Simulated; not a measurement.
# SnO: shifting one sublattice

This session takes SnO and sets out to map the energy as every Sn atom is pushed off its site.

Computed with an electronic-structure code (DFT PBEsol, scalar-relativistic, plane waves, PAW, unless a step's input says otherwise).

### Step 1. The starting structure

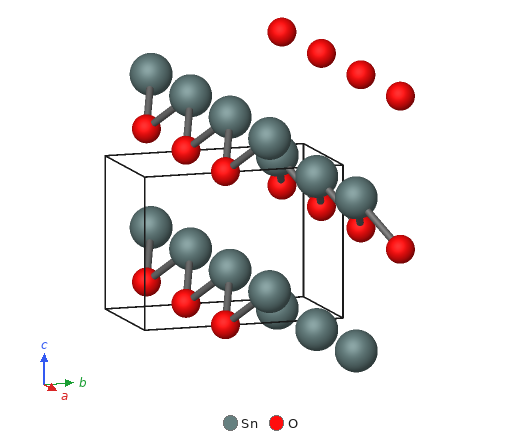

The starting structure, seen slightly off an axis (tin teal, oxygen red). 3×1×2 cells are drawn. Atoms on the faces are drawn again on the opposite ones.

As a file:

```
CELL_PARAMETERS angstrom
3.35500 0.00000 0.00000
0.00000 5.67410 0.00000
0.00000 0.00000 4.22197
ATOMIC_POSITIONS crystal
Sn 0.00000 0.23191 0.51314
Sn 0.50000 0.76809 0.01314
O 0.00000 0.89125 0.73686
O 0.50000 0.10875 0.23686
```

It goes back to an entry of the Materials Project, which need not be the stable form.

No relaxation comes first: the listed cell is the starting point.

### Step 2. Zero of energy

Reference values: F = -13021.0020 eV; pressure -3.07 GPa; largest force 0.426 eV/Å; gap on the mesh 1.34 eV. It was computed beforehand with the settings of the runs below.

### Step 3. The scan: shifting one sublattice

Every Sn atom is moved by x along the Cartesian unit vector (0.707, 0.707, 0.000); the cell and all other atoms stay fixed. Forces below are components along that vector, summed over the moved atoms.

### Step 4. Point x = -0.100 Å

The input, input.yaml:

```yaml
crystal:
  lattice:
    - [3.355005, 0.0, 0.0]
    - [0.0, 5.674104, 0.0]
    - [0.0, 0.0, 4.22197]
  atoms:
    - { symbol: Sn, position: [-0.0210761767, 0.219447001, 0.513144] }
    - { symbol: Sn, position: [0.4789238233, 0.755629001, 0.013144] }
    - { symbol: O, position: [0.0, 0.89125, 0.736857] }
    - { symbol: O, position: [0.5, 0.10875, 0.236857] }
basis:
  ecutwfc: 420
kpoints:
  mp_grid: { grid: [8, 6, 6] }
hamiltonian:
  xc: pbesol
scf:
  occupations: { method: gaussian, width: 0.05 }
output:
  forces: true
  stress: true
  eigenvalues: true
```

The run is started by

```
$ dft run input.yaml --threads 1 --pin off --max-ram 2560MiB --backend cpu --events-out ev --progress --plain --runs-dir out
```

The program printed (excerpt; [...] marks lines left out):

```text
Warning: RAYON_NUM_THREADS=1 ignored (pool sized by the plan → 1); use --threads N
[...]
Pseudopotentials: kind: paw
Pseudopotential: Sn, paw, valence charge 14, recommended cutoff 420 eV (normal), Sn.paw
Pseudopotential: O, paw, valence charge 6, recommended cutoff 420 eV (normal), O.paw
Functional definition: PBEsol
[...]
Crystal: 4 atoms, lattice volume = 80.372 Å³
Basis set: ecut = 420 eV, 1551 PW (Γ), exchange–correlation on 48×80×60 points (8 copies of the dense FFT grid, shifted against one another)
Bands: 24, of which v1, the nominal top of the filled ones, is band 20 counted from 1 (19 counted from 0)
Symmetry: 1 space group operations
Space group: P1 (ITA 1), of the structure as read, at distance tolerance 4.3e-5 Å
k-points: 148 of 288 (time reversal used)
[...]
SCF iter   1: F=—  HF=-13020.964069 eV  |F-HF|=—  |Δ(HF+E_count)|=         —  Δρ=1.37e-2  dr2=1.47e-1  ethr=1.77e-3  ⟨swp⟩=6.1  Hψ=16524  notcnv=0
[...]
SCF iter   6: F=-13020.933617 eV  HF=-13020.933617 eV  |F-HF|=1.46e-8  |Δ(HF+E_count)|=   3.57e-7  Δρ=7.25e-6  dr2=4.55e-8  ethr=2.50e-10  ⟨swp⟩=7.1  Hψ=17187  notcnv=0
[...]
SCF converged after 6 iterations
Free energy (F): -13020.933617 eV
[...]
E sigma→0 (E₀):  -13020.933617 eV
Fermi energy:    7.815067 eV
[...]
--- Forces (eV/Å), atoms counted from 1 ---
  atom   1  Sn     0.43521590     0.30947401    -0.01953876
  atom   2  Sn     0.30420090     0.89118505    -0.16849879
  atom   3  O     -0.29350129    -0.51142466     0.35422558
  atom   4  O     -0.44588983    -0.68916582    -0.16600613
[...]
--- Stress (GPa, compression-positive) ---
       -3.268508       0.041837       1.343449
        0.041838      -2.454795      -0.454029
        1.343448      -0.454029      -2.284987
  P = ⅓ Tr σ = -2.6694 GPa (-26.694 kbar)
--- Band table (eV; the first three rows and the last of 148) ---
  k-point 0: bands = ["-14.0205", "-13.7292", "-13.6784", "-13.5994", "-13.5883", "-13.5736", "-13.4368", "-13.4203", "-13.3301", "-13.3017", "-11.5135", "-9.7681", "-0.3895", "1.3698", "2.9255", "3.3504", "3.6631", "4.5340", "5.1163", "7.1602", "9.7377", "10.2913", "12.8749", "13.1088"]
[...]
```

Wall time 23 s (1 thread of Arm Neoverse V1, shared host); peak memory 0.46 GiB.

### Step 5. Point x = 0.075 Å

input.yaml, as its differences from that of step 4:

```diff
@@ -6,4 +6,4 @@
   atoms:
-    - { symbol: Sn, position: [-0.0210761767, 0.219447001, 0.513144] }
-    - { symbol: Sn, position: [0.4789238233, 0.755629001, 0.013144] }
+    - { symbol: Sn, position: [0.0158071325, 0.2412554992, 0.513144] }
+    - { symbol: Sn, position: [0.5158071325, 0.7774374992, 0.013144] }
     - { symbol: O, position: [0.0, 0.89125, 0.736857] }
```

The run is started by

```
$ dft run input.yaml --threads 1 --pin off --max-ram 2560MiB --backend cpu --events-out ev --progress --plain --runs-dir out
```

The program printed (excerpt; [...] marks lines left out):

```text
Warning: RAYON_NUM_THREADS=1 ignored (pool sized by the plan → 1); use --threads N
[...]
[... 4 set-up lines as earlier in the session ...]
[...]
Crystal: 4 atoms, lattice volume = 80.372 Å³
Basis set: ecut = 420 eV, 1551 PW (Γ), exchange–correlation on 48×80×60 points (8 copies of the dense FFT grid, shifted against one another)
Bands: 24, of which v1, the nominal top of the filled ones, is band 20 counted from 1 (19 counted from 0)
[... 2 set-up lines as earlier in the session ...]
k-points: 148 of 288 (time reversal used)
[...]
SCF iter   1: F=—  HF=-13020.994383 eV  |F-HF|=—  |Δ(HF+E_count)|=         —  Δρ=1.38e-2  dr2=1.48e-1  ethr=1.77e-3  ⟨swp⟩=6.2  Hψ=16498  notcnv=0
[...]
SCF iter   6: F=-13020.963576 eV  HF=-13020.963576 eV  |F-HF|=1.43e-8  |Δ(HF+E_count)|=   3.62e-7  Δρ=7.52e-6  dr2=4.70e-8  ethr=2.50e-10  ⟨swp⟩=7.1  Hψ=17137  notcnv=0
[...]
SCF converged after 6 iterations
Free energy (F): -13020.963576 eV
[...]
E sigma→0 (E₀):  -13020.963576 eV
Fermi energy:    7.817542 eV
[...]
--- Forces (eV/Å), atoms counted from 1 ---
  atom   1  Sn    -0.23895460    -0.79135047    -0.16182909
  atom   2  Sn    -0.31249757    -0.10753371    -0.05356501
  atom   3  O      0.31837989     0.55111729    -0.08373489
  atom   4  O      0.23305481     0.34771319     0.29930570
[...]
--- Stress (GPa, compression-positive) ---
       -3.468100       0.023943      -0.992944
        0.023944      -2.608719       0.337621
       -0.992943       0.337622      -2.460673
  P = ⅓ Tr σ = -2.8458 GPa (-28.458 kbar)
--- Band table (eV; the first three rows and the last of 148) ---
[... band rows left out ...]
[...]
```

Run time: 23 s. Hardware: 1 thread of Arm Neoverse V1, shared host; peak memory 0.46 GiB.

### Step 6. At x = -0.050 Å

input.yaml, as its differences from that of step 5:

```diff
@@ -6,4 +6,4 @@
   atoms:
-    - { symbol: Sn, position: [0.0158071325, 0.2412554992, 0.513144] }
-    - { symbol: Sn, position: [0.5158071325, 0.7774374992, 0.013144] }
+    - { symbol: Sn, position: [-0.0105380883, 0.2256780005, 0.513144] }
+    - { symbol: Sn, position: [0.4894619117, 0.7618600005, 0.013144] }
     - { symbol: O, position: [0.0, 0.89125, 0.736857] }
@@ -22 +22,5 @@
   eigenvalues: true
+  write_density: true
+  write_potential: true
+  elf: true
+  volumetric_format: npy
```

The run is started by

```
$ dft run input.yaml --threads 1 --pin off --max-ram 2560MiB --backend cpu --events-out ev --progress --plain --runs-dir out
```

The program printed (excerpt; [...] marks lines left out):

```text
[...]
SCF converged after 6 iterations
Free energy (F): -13020.984916 eV
[...]
E sigma→0 (E₀):  -13020.984916 eV
Fermi energy:    7.819398 eV
[...]
--- Forces (eV/Å), atoms counted from 1 ---
  atom   1  Sn     0.19939598    -0.07922195    -0.08205358
  atom   2  Sn     0.16676088     0.67770330    -0.15259148
  atom   3  O     -0.16417429    -0.18835766     0.24339602
  atom   4  O     -0.20196971    -0.41008802    -0.00856072
[...]
--- Stress (GPa, compression-positive) ---
       -3.610548       0.010769       0.654993
        0.010769      -2.719038      -0.223736
        0.654992      -0.223736      -2.585423
  P = ⅓ Tr σ = -2.9717 GPa (-29.717 kbar)
--- Band table (eV; the first three rows and the last of 148) ---
  k-point 0: bands = ["-13.9968", "-13.6851", "-13.6085", "-13.5813", "-13.5241", "-13.5126", "-13.4789", "-13.4674", "-13.3833", "-13.3672", "-11.5144", "-9.7797", "-0.3686", "1.3596", "2.9284", "3.3461", "3.6663", "4.5342", "5.1189", "7.1536", "9.7661", "10.2832", "12.9405", "13.0665"]
[...]
```

It took 36 s on 1 thread of Arm Neoverse V1, shared host; peak memory 0.45 GiB.

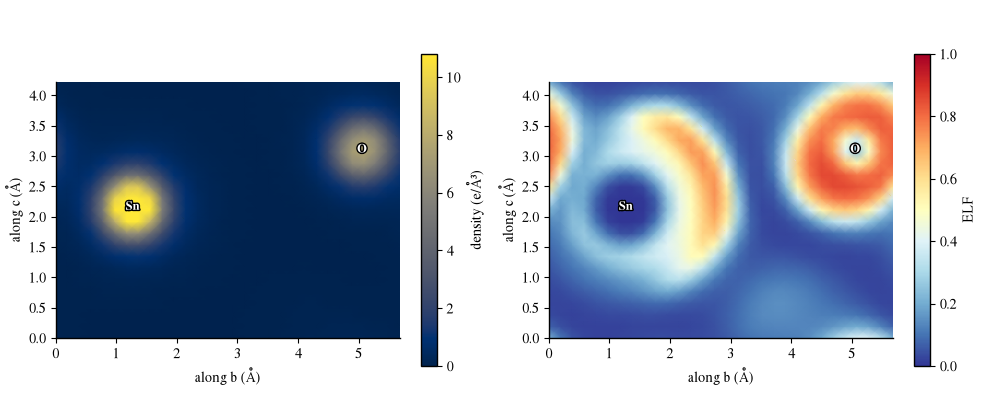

Density (left) and ELF (right) in a lattice plane of the grid's cell (edges 5.67 and 4.22 Å, at 0.000 of the third edge), which holds Sn and O. Only atoms in the plane are labelled; the density scale stops at 10.80 e/Å³. Both are smooth fields of the valence electrons: close to the nuclei they are not physical.

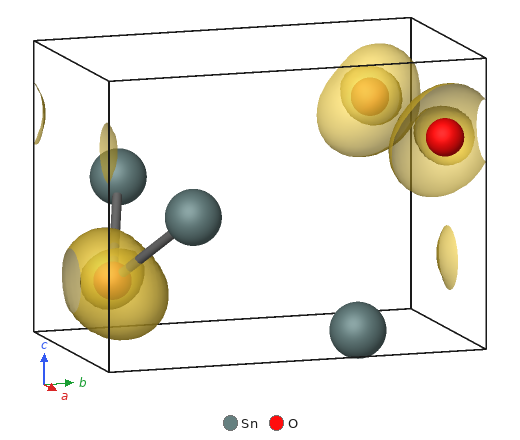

Surface of ELF = 0.77, drawn in one cell.

The highest ELF values outside the cores: 0.86 beside O, off the lines to its neighbours, 0.6 Å from O; 0.83 in the shell around O, 0.6 Å from O; 0.75 beside Sn, off the lines to its neighbours, 1.5 Å from Sn.

### Step 7. x = 0.025 Å

The input, input.yaml:

```yaml
crystal:
  lattice:
    - [3.355005, 0.0, 0.0]
    - [0.0, 5.674104, 0.0]
    - [0.0, 0.0, 4.22197]
  atoms:
    - { symbol: Sn, position: [0.0052690442, 0.2350244997, 0.513144] }
    - { symbol: Sn, position: [0.5052690442, 0.7712064997, 0.013144] }
    - { symbol: O, position: [0.0, 0.89125, 0.736857] }
    - { symbol: O, position: [0.5, 0.10875, 0.236857] }
basis:
  ecutwfc: 420
kpoints:
  mp_grid: { grid: [8, 6, 6] }
hamiltonian:
  xc: pbesol
scf:
  occupations: { method: gaussian, width: 0.05 }
output:
  forces: true
  stress: true
  eigenvalues: true
```

The run is started by

```
$ dft run input.yaml --threads 1 --pin off --max-ram 2560MiB --backend cpu --events-out ev --progress --plain --runs-dir out
```

The program printed (excerpt; [...] marks lines left out):

```text
Warning: RAYON_NUM_THREADS=1 ignored (pool sized by the plan → 1); use --threads N
[...]
[... 4 set-up lines as earlier in the session ...]
[...]
Crystal: 4 atoms, lattice volume = 80.372 Å³
Basis set: ecut = 420 eV, 1551 PW (Γ), exchange–correlation on 48×80×60 points (8 copies of the dense FFT grid, shifted against one another)
Bands: 24, of which v1, the nominal top of the filled ones, is band 20 counted from 1 (19 counted from 0)
[... 2 set-up lines as earlier in the session ...]
k-points: 148 of 288 (time reversal used)
[...]
SCF iter   1: F=—  HF=-13021.028891 eV  |F-HF|=—  |Δ(HF+E_count)|=         —  Δρ=1.39e-2  dr2=1.50e-1  ethr=1.77e-3  ⟨swp⟩=6.2  Hψ=16520  notcnv=0
[...]
SCF iter   6: F=-13020.997695 eV  HF=-13020.997695 eV  |F-HF|=1.17e-8  |Δ(HF+E_count)|=   3.53e-7  Δρ=7.15e-6  dr2=4.31e-8  ethr=2.50e-10  ⟨swp⟩=7.0  Hψ=17056  notcnv=0
[...]
SCF converged after 6 iterations
Free energy (F): -13020.997695 eV
[...]
E sigma→0 (E₀):  -13020.997695 eV
Fermi energy:    7.820540 eV
[...]
--- Forces (eV/Å), atoms counted from 1 ---
  atom   1  Sn    -0.08724181    -0.54994178    -0.14044056
  atom   2  Sn    -0.09539409     0.25093711    -0.10566014
  atom   3  O      0.09602930     0.26585991     0.06066104
  atom   4  O      0.08659888     0.03312205     0.18562816
[...]
--- Stress (GPa, compression-positive) ---
       -3.695955       0.002712      -0.325405
        0.002712      -2.785406       0.111436
       -0.325405       0.111437      -2.659980
  P = ⅓ Tr σ = -3.0471 GPa (-30.471 kbar)
--- Band table (eV; the first three rows and the last of 148) ---
[... band rows left out ...]
[...]
```

It took 24 s on 1 thread of Arm Neoverse V1, shared host; peak memory 0.46 GiB.

[end of part 1 of 2]
